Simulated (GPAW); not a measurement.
# A spectrum of RbBr on a coarse and a fine mesh

RbBr, cubic, space group Fm3̄m (No. 225), with a = 6.854 Å. Two runs with PBE in GPAW differ in the mesh of k-points. The plot shows ε₂, with Lorentzian lines of 0.30 eV full width. The finer run also keeps more bands (70 against 47), which lie too high to show in the plot.

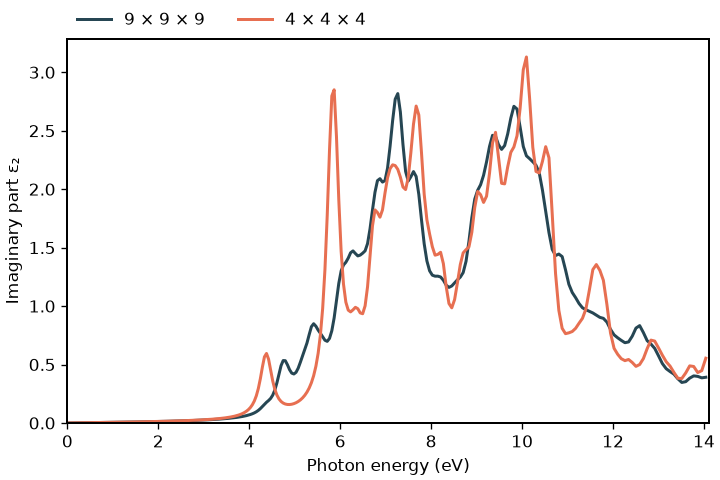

The two curves differ by up to 64 % of the tallest peak. The coarse mesh has peaks at 4.4 and 5.8 eV where the fine one gives less than two thirds of the height. With few points each transition shows as a line of its own, so such peaks belong largely to the sampling, not to the crystal. The finer curve still shows ripples too, so it isn't settled either.

Values given without a source come from calculations.

Wall times in the study that this comes from, which may hold more runs than are used here (GPAW, PBE, RbBr, 2 atoms, cutoff 500 eV), all on 1 thread of Arm Neoverse V2, shared host:

| run | k-mesh | local-field cutoff | wall time |
| --- | --- | --- | --- |
| SCF | 6×6×6 | – | 4.5 s |
| states at fixed density | 9×9×9 | – | 2.2 min |
| dielectric function | 9×9×9 | 60 eV | 11 s |
| states at fixed density | 4×4×4 | – | 15 s |
| dielectric function | 4×4×4 | 60 eV | 3.4 s |

Each time is that of one step. Some steps read the files of earlier runs, which need not all be listed here.
